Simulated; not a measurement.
Molecular dynamics of C$_{4}$H$_{2}$Cl$_{2}$Ti

- system: C$_{4}$H$_{2}$Cl$_{2}$Ti, SMILES C#[C][Ti]([Cl])([Cl])[C]#C
- method: UKS BLYP-d4/def2-SVP

The geometry comes from this level: PBE0-D4/def2-TZVP. Figures and captions count atoms from 1; the log counts them from 0 in places.

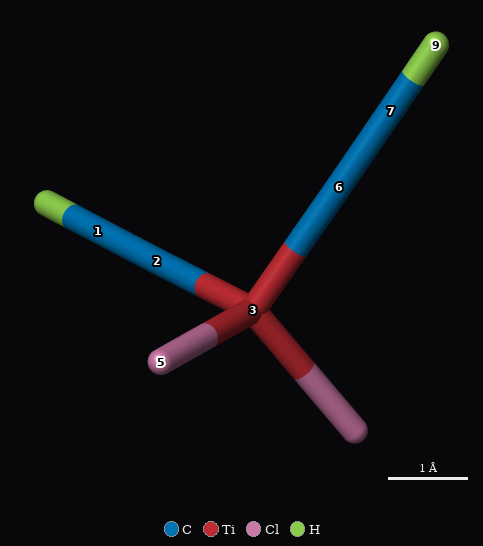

Figure 1. The input geometry (stick view, seen at a tilt; atoms are numbered from 1 in the order of the input). Sticks mark near contacts. Bond lengths as drawn: Cl–Ti 2.17 Å, C–C 1.22 Å, C–H 1.07 Å and C–Ti 2.00 Å.

Input file
```yaml
crystal:
  periodic: [false, false, false]
  atoms:
    - {symbol: C, position_ang: [0.468434, -2.395744, 1.236529]}
    - {symbol: C, position_ang: [0.347624, -1.531062, 0.390525]}
    - {symbol: Ti, position_ang: [0.151832, -0.100806, -0.988744]}
    - {symbol: Cl, position_ang: [-1.419529, -0.657446, -2.372931]}
    - {symbol: Cl, position_ang: [2.066616, 0.227547, -1.948294]}
    - {symbol: C, position_ang: [-0.387288, 1.558124, -0.017317]}
    - {symbol: C, position_ang: [-0.713224, 2.562691, 0.584851]}
    - {symbol: H, position_ang: [0.573340, -3.152688, 1.981754]}
    - {symbol: H, position_ang: [-0.999304, 3.442986, 1.116424]}
basis:
  gaussian: {orbitals: def2-SVP}
magnetization: {spin_polarized: true, initial_magnetization: 0}
hamiltonian: {xc: {name: BLYP}, dispersion: d4}
md: {timestep: 1 fs, n_steps: 20, ensemble: nve, temperature: 1000, initial_velocities: maxwell_boltzmann, seed: 891}
```

Run on 4 threads of Arm Neoverse V2, 23 GiB of memory available, shared host.

Launched with:
```bash
dft run in.yaml --threads 4 --pin off --events-out ev --progress --plain --max-ram 11315MiB
```

What the program printed
```
Functional definition: BLYP
  name "BLYP"
  cite "Becke, Phys. Rev. A 38, 3098 (1988) doi:10.1103/PhysRevA.38.3098"
  cite "Lee, Yang & Parr, Phys. Rev. B 37, 785 (1988) doi:10.1103/PhysRevB.37.785"
  parameter beta = 0.0042
  parameter a = 0.04918
  parameter b = 0.132
  parameter c = 0.2533
  parameter d = 0.349
  exchange = b88_x(beta = beta)
  correlation = lyp_c(a = a, b = b, c = c, d = d)
1518 factors; their error is unknown
mean field evaluation 1: about -52312.3298 eV, gradient 4.8e1 eV
mean field evaluation 2: about -51905.6928 eV, gradient 2.8e2 eV
mean field evaluation 4: about -52282.6630 eV, gradient 1.1e2 eV
mean field evaluation 8: about -52326.5150 eV, gradient 6.7e-2 eV
mean field -52326.51508933 eV, -1922.9639613470 hartree, gradient 1.1e-5 eV, S^2 0.000000; 0 other end points of the search recorded, 0 dependent functions left out
the calculation of the forces begins
reference -52326.51556771 eV, -1922.9639789270 hartree; 41, 41 occupied and 92, 92 virtual orbitals, 1518 factors
md step     0: t =     0.00 fs  T =  1000.0 K  F+E_penalty+E_count = -52327.14844019 eV  E_kin = 0.904820 eV  conserved = -52326.24362019 eV  (54 SCF iters)
these checks for a lower state are left out or cut short: starts, cluster_reference, orbital_swaps, neighbouring_geometries, increment
1518 factors; their error is unknown
mean field evaluation 16: about -52326.4914 eV, gradient 2.2e-5 eV
mean field -52326.49142347 eV, -1922.9630916428 hartree, gradient 1.6e-5 eV, S^2 0.000000; 0 other end points of the search recorded, 0 dependent functions left out
[... from here on the field's lines of each further geometry are left out, up to the last ...]
md step     1: t =     1.00 fs  T =   976.4 K  F+E_penalty+E_count = -52327.12457528 eV  E_kin = 0.883497 eV  conserved = -52326.24107793 eV  (40 SCF iters, 5 dispersion substeps)
md step     2: t =     2.00 fs  T =   935.9 K  F+E_penalty+E_count = -52327.08484469 eV  E_kin = 0.846779 eV  conserved = -52326.23806551 eV  (40 SCF iters, 5 dispersion substeps)
md step     3: t =     3.00 fs  T =   923.3 K  F+E_penalty+E_count = -52327.07345137 eV  E_kin = 0.835411 eV  conserved = -52326.23804027 eV  (41 SCF iters, 5 dispersion substeps)
md step     4: t =     4.00 fs  T =   941.0 K  F+E_penalty+E_count = -52327.09187781 eV  E_kin = 0.851464 eV  conserved = -52326.24041412 eV  (42 SCF iters, 5 dispersion substeps)
md step     5: t =     5.00 fs  T =   951.3 K  F+E_penalty+E_count = -52327.10383418 eV  E_kin = 0.860719 eV  conserved = -52326.24311482 eV  (40 SCF iters, 5 dispersion substeps)
md step     6: t =     6.00 fs  T =   913.0 K  F+E_penalty+E_count = -52327.06929751 eV  E_kin = 0.826133 eV  conserved = -52326.24316496 eV  (41 SCF iters, 5 dispersion substeps)
md step     7: t =     7.00 fs  T =   831.5 K  F+E_penalty+E_count = -52326.99133219 eV  E_kin = 0.752388 eV  conserved = -52326.23894403 eV  (42 SCF iters, 5 dispersion substeps)
md step     8: t =     8.00 fs  T =   769.7 K  F+E_penalty+E_count = -52326.93239518 eV  E_kin = 0.696410 eV  conserved = -52326.23598553 eV  (42 SCF iters, 5 dispersion substeps)
md step     9: t =     9.00 fs  T =   767.4 K  F+E_penalty+E_count = -52326.93355560 eV  E_kin = 0.694403 eV  conserved = -52326.23915213 eV  (42 SCF iters, 5 dispersion substeps)
md step    10: t =    10.00 fs  T =   784.3 K  F+E_penalty+E_count = -52326.95187907 eV  E_kin = 0.709665 eV  conserved = -52326.24221434 eV  (40 SCF iters, 5 dispersion substeps)
md step    11: t =    11.00 fs  T =   773.3 K  F+E_penalty+E_count = -52326.94092173 eV  E_kin = 0.699699 eV  conserved = -52326.24122299 eV  (42 SCF iters, 5 dispersion substeps)
md step    12: t =    12.00 fs  T =   743.3 K  F+E_penalty+E_count = -52326.91145929 eV  E_kin = 0.672555 eV  conserved = -52326.23890437 eV  (41 SCF iters, 5 dispersion substeps)
md step    13: t =    13.00 fs  T =   728.9 K  F+E_penalty+E_count = -52326.89755209 eV  E_kin = 0.659482 eV  conserved = -52326.23807041 eV  (41 SCF iters, 5 dispersion substeps)
md step    14: t =    14.00 fs  T =   742.9 K  F+E_penalty+E_count = -52326.91182935 eV  E_kin = 0.672157 eV  conserved = -52326.23967240 eV  (41 SCF iters, 5 dispersion substeps)
md step    15: t =    15.00 fs  T =   759.7 K  F+E_penalty+E_count = -52326.92986018 eV  E_kin = 0.687378 eV  conserved = -52326.24248195 eV  (41 SCF iters, 5 dispersion substeps)
md step    16: t =    16.00 fs  T =   741.2 K  F+E_penalty+E_count = -52326.91283435 eV  E_kin = 0.670626 eV  conserved = -52326.24220866 eV  (40 SCF iters, 5 dispersion substeps)
md step    17: t =    17.00 fs  T =   700.1 K  F+E_penalty+E_count = -52326.87057986 eV  E_kin = 0.633480 eV  conserved = -52326.23709957 eV  (40 SCF iters, 5 dispersion substeps)
md step    18: t =    18.00 fs  T =   705.0 K  F+E_penalty+E_count = -52326.87418867 eV  E_kin = 0.637939 eV  conserved = -52326.23624922 eV  (38 SCF iters, 5 dispersion substeps)
md step    19: t =    19.00 fs  T =   764.8 K  F+E_penalty+E_count = -52326.93394683 eV  E_kin = 0.692038 eV  conserved = -52326.24190875 eV  (41 SCF iters, 5 dispersion substeps)
the calculation of the forces begins
reference -52326.35565451 eV, -1922.9581022255 hartree; 41, 41 occupied and 92, 92 virtual orbitals, 1518 factors
1518 factors; their error is unknown
mean field -52326.35517129 eV, -1922.9580844675 hartree, gradient 2.1e-5 eV, S^2 0.000000; 1 other end points of the search recorded, 0 dependent functions left out
the calculation of the forces begins
reference -52326.35565451 eV, -1922.9581022255 hartree; 41, 41 occupied and 92, 92 virtual orbitals, 1518 factors
md step    20: t =    20.00 fs  T =   805.1 K  F+E_penalty+E_count = -52326.97238046 eV  E_kin = 0.728461 eV  conserved = -52326.24391984 eV  (31 SCF iters, 5 dispersion substeps)
```

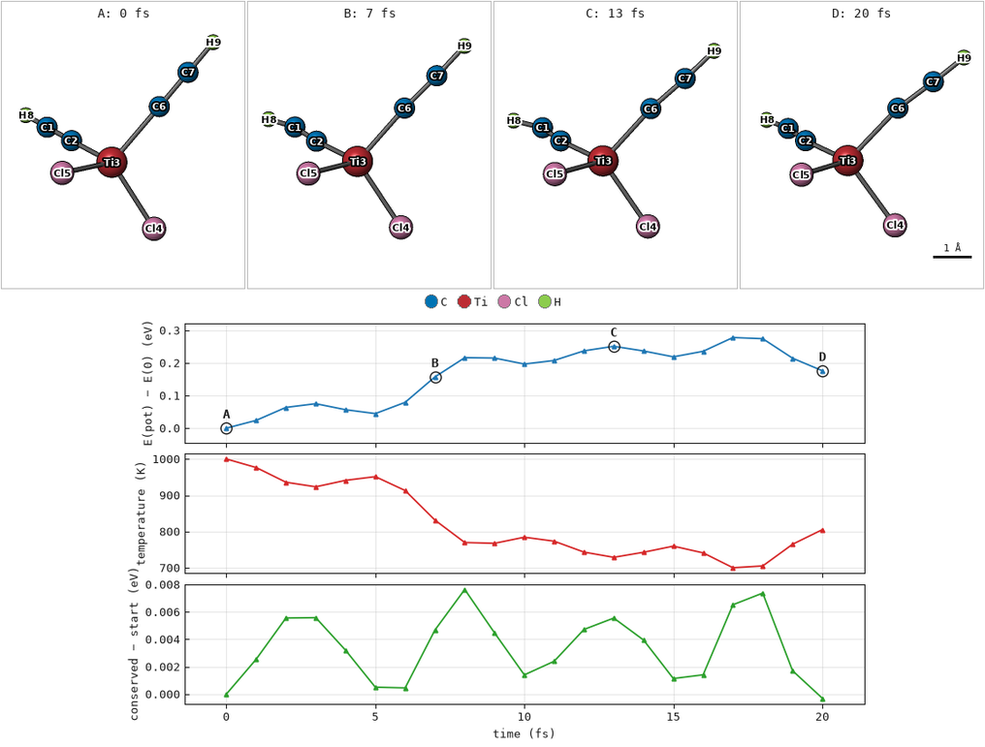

Figure 2. Frames of the molecular dynamics (ball-and-stick, seen at a tilt) above the curves, on which the letters mark them. The trajectory kept here has 21 frames over 20 fs. The temperature starts at 1000 K, ranges from 700 to 1000 K and averages 750 K over the second half. The potential energy ends 0.176 eV above its first value. The conserved quantity stays within 0.0079 eV. After an unweighted best fit of the last frame on the first, the root-mean-square displacement is 0.21 Å.

```
Total energy: -52326.97286368 eV, -1922.9807842440 hartree
Atom 0 at     0.294023    -2.545573     1.300817 Å, force     0.507450    -0.115178    -0.274971 eV/Å
Atom 1 at     0.415394    -1.660318     0.432373 Å, force    -0.402805    -0.185409     0.419516 eV/Å
Atom 2 at     0.183210    -0.178636    -0.898016 Å, force     1.493147     0.638044    -1.137416 eV/Å
Atom 3 at    -1.438111    -0.554933    -2.304716 Å, force    -0.101801    -0.187527    -0.019912 eV/Å
Atom 4 at     2.137391     0.329009    -2.072716 Å, force    -1.243439    -0.420140     0.842683 eV/Å
Atom 5 at    -0.374384     1.537221    -0.041885 Å, force     0.782724    -1.935332    -0.625079 eV/Å
Atom 6 at    -0.857024     2.586593     0.340487 Å, force    -0.565733     1.308097     0.625897 eV/Å
Atom 7 at     0.354225    -3.387699     1.990488 Å, force    -0.203235     0.257754    -0.036883 eV/Å
Atom 8 at    -1.275371     3.490126     0.715799 Å, force    -0.266309     0.639692     0.206165 eV/Å
Dipole moment:    -0.245678    -0.056944     0.440731 e Å
```

Trajectory as extended XYZ (Å, eV, eV/Å), 11 of the 21 frames kept, from step=0 to step=20
```
9
Properties=species:S:1:pos:R:3:forces:R:3 step=0 time_fs=0.0 energy=-52327.14844 temperature=1000.0
C     0.4684   -2.3957    1.2365    0.1731  -1.2567   1.2352
C     0.3476   -1.5311    0.3905   -0.2039   1.4857  -1.4673
Ti    0.1518   -0.1008   -0.9887   -0.0257   0.0162   0.1642
Cl   -1.4195   -0.6574   -2.3729   -0.3332  -0.1155  -0.2745
Cl    2.0666    0.2275   -1.9483    0.4006   0.0710  -0.1856
C    -0.3873    1.5581   -0.0173    0.5633  -1.7291  -1.0466
C    -0.7132    2.5627    0.5849   -0.4752   1.4612   0.8796
H     0.5733   -3.1527    1.9818    0.0564  -0.4095   0.4054
H    -0.9993    3.4430    1.1164   -0.1554   0.4766   0.2895
9
Properties=species:S:1:pos:R:3:forces:R:3 step=2 time_fs=2.0 energy=-52327.08484 temperature=935.9
C     0.4427   -2.4048    1.2443    0.5651  -2.5086   2.1913
C     0.3581   -1.5382    0.3852   -0.1979   0.9234  -0.8294
Ti    0.1510   -0.1092   -0.9762    0.3709   0.1783  -0.1940
Cl   -1.4195   -0.6464   -2.3648   -0.3701  -0.1373  -0.2880
Cl    2.0761    0.2384   -1.9623    0.0779   0.0052  -0.0145
C    -0.3847    1.5540   -0.0206    0.7862  -2.3514  -1.3603
C    -0.7255    2.5601    0.5546   -0.6364   1.8450   1.1180
H     0.6049   -3.2378    1.9968   -0.3422   1.2719  -1.0500
H    -1.0273    3.4285    1.0804   -0.2537   0.7735   0.4269
9
Properties=species:S:1:pos:R:3:forces:R:3 step=4 time_fs=4.0 energy=-52327.09188 temperature=941.0
C     0.4186   -2.4213    1.2587    0.6570  -1.1953   0.6532
C     0.3679   -1.5427    0.3775   -0.1383  -0.6373   0.7999
Ti    0.1504   -0.1175   -0.9637    0.7411   0.2818  -0.6570
Cl   -1.4199   -0.6354   -2.3569   -0.4067  -0.1592  -0.3023
Cl    2.0857    0.2493   -1.9764   -0.1971  -0.0579   0.1396
C    -0.3796    1.5427   -0.0281    0.4941  -1.4486  -0.7924
C    -0.7398    2.5632    0.5279   -0.6162   1.6657   1.0508
H     0.6241   -3.2782    1.9755   -0.4820   1.3321  -0.9473
H    -1.0641    3.4413    1.0594   -0.0519   0.2187   0.0555
9
Properties=species:S:1:pos:R:3:forces:R:3 step=6 time_fs=6.0 energy=-52327.06930 temperature=913.0
C     0.3967   -2.4413    1.2749    0.4119   1.6073  -2.0480
C     0.3773   -1.5491    0.3723   -0.1731  -2.0977   2.3485
Ti    0.1504   -0.1255   -0.9518    1.0783   0.2748  -1.1229
Cl   -1.4207   -0.6246   -2.3494   -0.4339  -0.1779  -0.3104
Cl    2.0951    0.2601   -1.9903   -0.4296  -0.1172   0.2771
C    -0.3731    1.5269   -0.0380   -0.1855   0.4702   0.2764
C    -0.7560    2.5716    0.5044   -0.2515   0.5545   0.5132
H     0.6259   -3.2715    1.9209   -0.1893  -0.1695   0.3718
H    -1.1029    3.4626    1.0406    0.1728  -0.3447  -0.3058
9
Properties=species:S:1:pos:R:3:forces:R:3 step=8 time_fs=8.0 energy=-52326.93240 temperature=769.7
C     0.3760   -2.4564    1.2847    0.1989   3.2113  -3.4304
C     0.3861   -1.5621    0.3744   -0.2974  -2.4189   2.7553
Ti    0.1513   -0.1334   -0.9408    1.3697   0.1511  -1.4415
Cl   -1.4219   -0.6141   -2.3423   -0.4408  -0.1895  -0.3048
Cl    2.1040    0.2707   -2.0039   -0.6305  -0.1721   0.4005
C    -0.3671    1.5126   -0.0471   -0.8654   2.2798   1.2045
C    -0.7730    2.5816    0.4826    0.3366  -1.0340  -0.2581
H     0.6207   -3.2715    1.8802    0.1422  -1.4833   1.3900
H    -1.1356    3.4722    1.0110    0.1867  -0.3444  -0.3155
9
Properties=species:S:1:pos:R:3:forces:R:3 step=10 time_fs=10.0 energy=-52326.95188 temperature=784.3
C     0.3561   -2.4622    1.2843    0.7132   0.7581  -1.4027
C     0.3940   -1.5825    0.3851   -0.3985  -1.2531   1.6340
Ti    0.1533   -0.1411   -0.9310    1.5899  -0.0057  -1.5203
Cl   -1.4237   -0.6037   -2.3354   -0.4211  -0.1932  -0.2814
Cl    2.1122    0.2812   -2.0171   -0.8067  -0.2231   0.5112
C    -0.3639    1.5055   -0.0524   -1.2018   3.0928   1.5663
C    -0.7889    2.5884    0.4600    0.7981  -2.1599  -0.7881
H     0.6187   -3.3201    1.8868   -0.3050  -0.0667   0.3716
H    -1.1617    3.4696    0.9699    0.0319   0.0508  -0.0906
9
Properties=species:S:1:pos:R:3:forces:R:3 step=12 time_fs=12.0 energy=-52326.91146 temperature=743.3
C     0.3385   -2.4656    1.2796    1.0817  -2.4576   1.3907
C     0.4006   -1.6068    0.4008   -0.3893   0.7504  -0.3652
Ti    0.1565   -0.1488   -0.9224    1.7096  -0.0542  -1.4045
Cl   -1.4259   -0.5935   -2.3289   -0.3751  -0.1920  -0.2396
Cl    2.1196    0.2915   -2.0297   -0.9593  -0.2720   0.6099
C    -0.3644    1.5080   -0.0528   -1.0128   2.5184   1.2433
C    -0.8024    2.5885    0.4349    0.7257  -1.8971  -0.6283
H     0.6052   -3.3719    1.9081   -0.7312   1.3588  -0.6190
H    -1.1863    3.4684    0.9250   -0.0492   0.2452   0.0128
9
Properties=species:S:1:pos:R:3:forces:R:3 step=14 time_fs=14.0 energy=-52326.91183 temperature=742.9
C     0.3243   -2.4764    1.2789    0.9002  -3.4565   2.4605
C     0.4059   -1.6288    0.4155   -0.3246   2.1571  -1.7675
Ti    0.1612   -0.1565   -0.9149    1.7253   0.0732  -1.2276
Cl   -1.4285   -0.5836   -2.3226   -0.3112  -0.1893  -0.1851
Cl    2.1259    0.3014   -2.0417   -1.0830  -0.3187   0.6948
C    -0.3680    1.5183   -0.0493   -0.2959   0.6640   0.3747
C    -0.8136    2.5829    0.4081   -0.0172  -0.0567   0.2379
H     0.5649   -3.3758    1.9085   -0.6548   1.1361  -0.4623
H    -1.2122    3.4753    0.8800    0.0612  -0.0092  -0.1255
9
Properties=species:S:1:pos:R:3:forces:R:3 step=16 time_fs=16.0 energy=-52326.91283 temperature=741.2
C     0.3129   -2.4976    1.2856    0.4240  -1.2198   0.7731
C     0.4102   -1.6442    0.4248   -0.3342   1.9383  -1.5446
Ti    0.1672   -0.1642   -0.9084    1.6682   0.3109  -1.1092
Cl   -1.4315   -0.5738   -2.3165   -0.2403  -0.1871  -0.1263
Cl    2.1310    0.3110   -2.0529   -1.1720  -0.3604   0.7630
C    -0.3726    1.5306   -0.0447    0.6329  -1.5953  -0.5831
C    -0.8250    2.5772    0.3819   -0.9267   2.0871   1.1250
H     0.5007   -3.3406    1.8944   -0.1886  -0.7857   0.9061
H    -1.2360    3.4821    0.8303    0.1367  -0.1879  -0.2040
9
Properties=species:S:1:pos:R:3:forces:R:3 step=18 time_fs=18.0 energy=-52326.87419 temperature=705.0
C     0.3029   -2.5228    1.2946    0.3090   0.9834  -1.1110
C     0.4134   -1.6536    0.4294   -0.3875   0.8003  -0.4608
Ti    0.1746   -0.1716   -0.9027    1.5823   0.5277  -1.0892
Cl   -1.4347   -0.5643   -2.3106   -0.1700  -0.1865  -0.0704
Cl    2.1349    0.3202   -2.0632   -1.2244  -0.3945   0.8121
C    -0.3752    1.5381   -0.0418    1.1218  -2.7174  -0.9880
C    -0.8392    2.5778    0.3593   -1.1831   2.6694   1.2528
H     0.4284   -3.3338    1.9140   -0.0233  -1.8275   1.6798
H    -1.2551    3.4831    0.7734   -0.0247   0.1451  -0.0255
9
Properties=species:S:1:pos:R:3:forces:R:3 step=20 time_fs=20.0 energy=-52326.97238 temperature=805.1
C     0.2940   -2.5456    1.3008    0.5074  -0.1152  -0.2750
C     0.4154   -1.6603    0.4324   -0.4028  -0.1854   0.4195
Ti    0.1832   -0.1786   -0.8980    1.4931   0.6380  -1.1374
Cl   -1.4381   -0.5549   -2.3047   -0.1018  -0.1875  -0.0199
Cl    2.1374    0.3290   -2.0727   -1.2434  -0.4201   0.8427
C    -0.3744    1.5372   -0.0419    0.7827  -1.9353  -0.6251
C    -0.8570    2.5866    0.3405   -0.5657   1.3081   0.6259
H     0.3542   -3.3877    1.9905   -0.2032   0.2578  -0.0369
H    -1.2754    3.4901    0.7158   -0.2663   0.6397   0.2062
```

Results in brief

```tsv
quantity	value
outcome	finished
mean temperature over the second half	750 K
trajectory	20 steps, 20 fs
ensemble	nve
temperature in the input	1000 K
time step	1 fs
potential energy (last step)	−52326.9729 eV
mean-field energy (last step)	−52326.3557 eV
dispersion energy (last step)	−0.6172 eV
SCF solution under orbital rotations (last step)	stable
largest force (length of the vector) (last step)	2.179 eV/Å
dipole moment (last step)	2.44 D
wall time	91 s (CPU time 5.8 min)
peak memory	0.26 GiB
```

Remarks

So short a trajectory is not equilibrated.
